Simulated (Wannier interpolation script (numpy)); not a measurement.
# How PdPt turns charge current into spin current

PdPt, trigonal, space group R3̄m (No. 166), with a = 2.767 Å and c = 13.681 Å. PBE with spin–orbit coupling in the unnamed code, Wannier interpolation from 6 × 6 × 6 to 54 × 54 × 54 k-points, with Fermi occupations at 300 K. The component σ^z_xy gives the flow along x of spin along z when the field points along y; the unit is (ħ/e) S/cm, and numbers given in ħ/2e are twice as large. Here x lies along a and z along c.

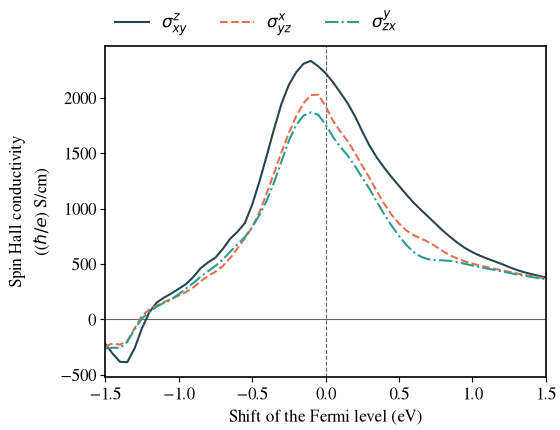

The component σ^z_xy of the neutral crystal, at zero shift, is 2220 (ħ/e) S/cm. Within 0.1 eV to either side it lies between 2050 and 2330 (ħ/e) S/cm. σ^z_xy changes sign at about −1.20 eV. Other potentials or Wannier functions can move such values by a tenth or more. The other components shown are σ^x_yz = 1930 and σ^y_zx = 1760 (ħ/e) S/cm at the Fermi level, so the response depends on how spin and current lie to the crystal axes. The shift moves the filling alone; the bands stay those of the pure crystal. This is the intrinsic part alone; skew scattering and side jump are left out. Whether PdPt takes this structure at room conditions isn't tested here.

Values given without a source come from calculations.

The run (Wannier interpolation script, sums over meshes up to 54×54×54, PBE, spin-orbit, PdPt, 2 atoms, k-mesh 6×6×6, cutoff 420 eV) took 76 s on 2 threads of Arm Neoverse V2, shared host. The earlier runs whose files it reads are not counted.
